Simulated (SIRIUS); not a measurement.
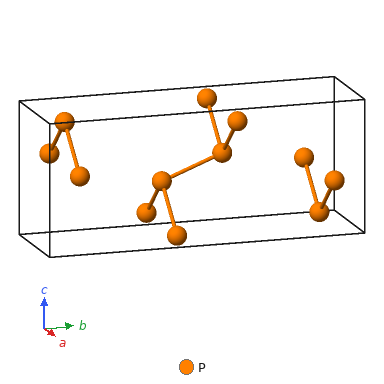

System: P, space group Cmce (No. 64). The picture shows the conventional cell.

The given structure:
```cif
data_structure
_symmetry_space_group_name_H-M 'P 1'
_symmetry_Int_Tables_number 1
_cell_length_a 5.7080
_cell_length_b 5.7080
_cell_length_c 4.5436
_cell_angle_alpha 90.000
_cell_angle_beta 90.000
_cell_angle_gamma 146.443
_cell_volume 81.83
loop_
_atom_site_label
_atom_site_type_symbol
_atom_site_fract_x
_atom_site_fract_y
_atom_site_fract_z
_atom_site_occupancy
P1 P 0.90414 0.09586 0.58882 1
P2 P 0.09586 0.90414 0.41118 1
P3 P 0.59586 0.40414 0.08882 1
P4 P 0.40414 0.59586 0.91118 1
```

Method: all-electron LAPW DFT, no spin polarisation; energies at scaled volumes of the given cell, shape and fractions fixed, counted from the fit's minimum, third-order Birch-Murnaghan fit (SIRIUS 7.12.0). Level: PBE.

k mesh 8×8×6; occupations Fermi–Dirac; smearing width 0.05 eV; potentials all electron FP LAPW; program settings basis apw+lo standard, gk cutoff 3.9 1/bohr, pw cutoff 20 1/bohr.

What does the calculation give for the energy against volume? The volume takes the values 19.23, 19.64, 20.05, 20.46, 20.87, 21.28, 21.69 Å³/atom.

A third-order Birch–Murnaghan fit gives V0 = 21.03 Å³/atom, B0 = 69.2 GPa and B′ = 4.3. The energy is 38.88 meV/atom at volume 19.23 Å³/atom and 4.21 meV/atom at 21.69 Å³/atom; the lowest computed point is at volume 20.87 Å³/atom (0.27 meV/atom), in a single well.

| volume (Å³/atom) | energy (meV/atom) |
| --- | --- |
| 19.23 | 38.88 |
| 19.64 | 22.34 |
| 20.05 | 10.71 |
| 20.46 | 3.50 |
| 20.87 | 0.27 |
| 21.28 | 0.62 |
| 21.69 | 4.21 |

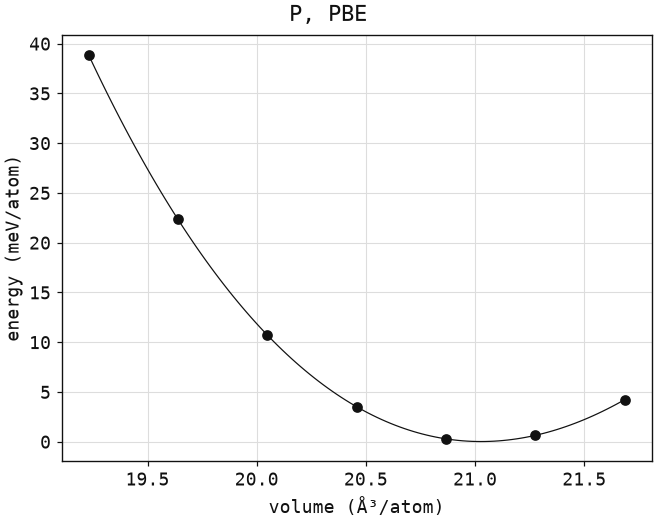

Caveats: shape and atomic fractions are frozen while scaling, which makes layered, chain and framework solids too stiff.

The PBE equation of state behind this (4 atoms in its input) took 39 min of wall time on 2 threads of Arm Neoverse V1. The host was shared, so the time is rough.
